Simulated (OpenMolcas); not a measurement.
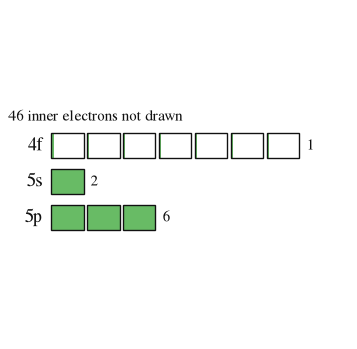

**Figure 1.** The outer shells of the leading configuration of the lowest level: a box for each of the 2l + 1 orbitals, shaded by the share of the shell that is filled, with the electron count at the right.

Run report: Pr⁴⁺, multiconfigurational calculation

System: Pr⁴⁺, among 8 point charges of −1.5 e at 2.44 Å, cube (Oh), whose field is part of the energies.
Method: state-averaged SS-CASPT2, IPEA shift 0.25, imaginary shift 0.1 hartree, closed shells 5s 5p correlated, active space 1 electron in the shell 4f, basis ANO-RCC-VDZP, DKH2 scalar Hamiltonian, spin-orbit coupling by RASSI with atomic mean-field integrals (OpenMolcas).

### Input file
```
&GATEWAY
Coord
1

Pr 0.0 0.0 0.0
Basis=ANO-RCC-VDZP
Group=XYZ
NoMove
AngMom=0.0 0.0 0.0
AMFI
XField
4 Angstrom 0
1.408735 1.408735 1.408735 -1.500000
1.408735 1.408735 -1.408735 -1.500000
1.408735 -1.408735 1.408735 -1.500000
1.408735 -1.408735 -1.408735 -1.500000
&SEWARD
&RASSCF
FileOrb=start.orb
Symmetry=2
Spin=2
nActEl=1 0 0
Inactive=15 12
Ras2=0 7
CIRoot=7 7 1
SDav=7
CIMx=300
Iter=120 100
PrWF=0.3
OrbListing=Nothing
MaxOrb=0
>>> COPY $Project.JobIph JOB001
&RASSI
NrOfJobIphs=1 7
1 2 3 4 5 6 7
IphNames
JOB001
EJob
SpinOrbit
DIPRint=1.0
SOCoupling=1000.0
Subsets=2
Property=9
'ANGMOM' 1 'ANGMOM' 2 'ANGMOM' 3 'MLTPL  1' 1 'MLTPL  1' 2 'MLTPL  1' 3
'AMFI' 1 'AMFI' 2 'AMFI' 3
SOProperty=3
'ANGMOM' 1 'ANGMOM' 2 'ANGMOM' 3
>>> COPY JOB001 $Project.JobIph
&CASPT2
Multistate=7 1 2 3 4 5 6 7
NoMult
Frozen=14 9
IPEA=0.25
Imaginary=0.1
MaxIter=60
WThr=0.0 0.3 0.05
PrWF=0.5
NoMix
```

The file start.orb holds starting orbitals from an earlier step. A driver script formed the levels outside the program, from RASSI's spin-orbit matrix and the CASPT2 energies (for multi-state variants, the effective Hamiltonian), averaged over the components of each term or state. The log and the time are those of the CASPT2 step.

Hardware: 1 thread of Intel Xeon (Sapphire Rapids), 288 GiB of memory available, shared host.

Command:
```bash
OMP_NUM_THREADS=1 MOLCAS_MEM=2252 MOLCAS_PROJECT=a pymolcas a.inp > a.log  # once for each step of the input, in one work folder
```

### Log (extracts)
```
--- CASPT2 ---
Orbital specifications:
      -----------------------

      Symmetry species                           1   2
                                                ag  au
      Frozen orbitals                           14   9
      Inactive orbitals                          1   3
      Active orbitals                            0   7
      Secondary orbitals                        21  13
      Deleted orbitals                           0   0
      Number of basis functions                 36  32
Type of calculation                        SS-CASPT2
      Fock operator                              state-specific
      IPEA shift                                 0.25
      Real shift                                 0.00
      Imaginary shift                            0.10
      The input orbitals will be transformed to quasi-canonical
Reference energy:       -9237.5160208976
      E2 (Non-variational):      -0.1654024738
      Shift correction:          -0.0001451636
      E2 (Variational):          -0.1655476374
      Total energy:           -9237.6815685350
      Residual norm:              0.0000002865
      Reference weight:           0.95465
      Contributions to the CASPT2 correlation energy
      Active & Virtual Only:          0.0000000000
      One Inactive Excited:          -0.0212991080
      Two Inactive Excited:          -0.1441033659
Reference energy:       -9237.5160208976
      E2 (Non-variational):      -0.1653958069
      Shift correction:          -0.0001450950
      E2 (Variational):          -0.1655409018
      Total energy:           -9237.6815617995
      Residual norm:              0.0000002870
      Reference weight:           0.95465
      Contributions to the CASPT2 correlation energy
      Active & Virtual Only:          0.0000000000
      One Inactive Excited:          -0.0212897920
      Two Inactive Excited:          -0.1441060149
::    CASPT2 Root  1     Total energy:  -9237.68156853
::    CASPT2 Root  2     Total energy:  -9237.68156180
::    CASPT2 Root  3     Total energy:  -9237.68158632
::    CASPT2 Root  4     Total energy:  -9237.68074208
::    CASPT2 Root  5     Total energy:  -9237.68067587
::    CASPT2 Root  6     Total energy:  -9237.68073824
::    CASPT2 Root  7     Total energy:  -9237.67809432
```

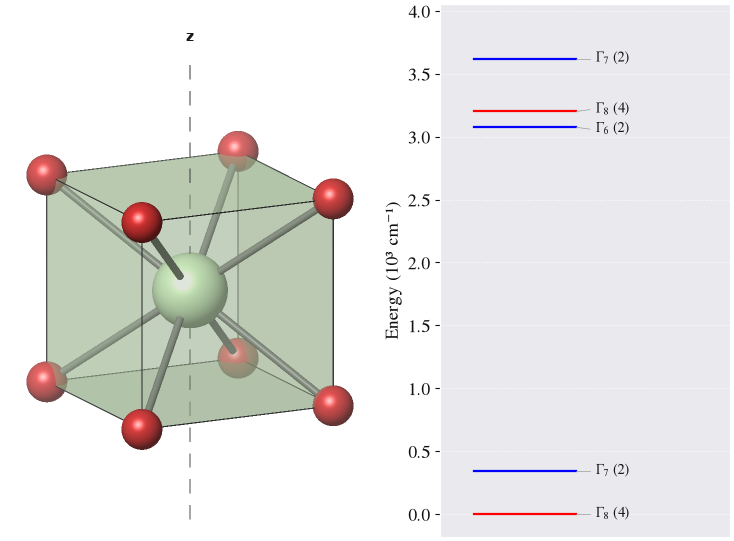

**Figure 2.** Pr⁴⁺ (4f) among 8 point charges of −1.5 e at 2.44 Å, arranged as: cube (Oh), with its levels. Labels give the representation in O, Td, D4 or D3 as the site allows (double group for half-integer spin) where it could be assigned and, in brackets, the degeneracy; spin-free states, where drawn, share the zero of the spin-orbit levels. The ground level is Γ₈, 4-fold degenerate, 100 % from states of spin multiplicity 2, effective J = 2.50, with |mJ| = 1/2 the largest share (50 %). The next level lies at 342 cm⁻¹ (Γ₇). The lowest J multiplet spreads over 342 cm⁻¹.

### Results in brief

- outcome: converged
- energy of the lowest spin-free term: −9237.68157 hartree
- energy of the lowest spin-orbit level: −9237.68946 hartree
- CASPT2 correlation energy: −0.1656 hartree
- largest spread among components of a term: 14.5 cm⁻¹
- lowest reference weight: 0.955
- wall time: 1.5 s

### Notes

Caveats: point charges have no covalency.
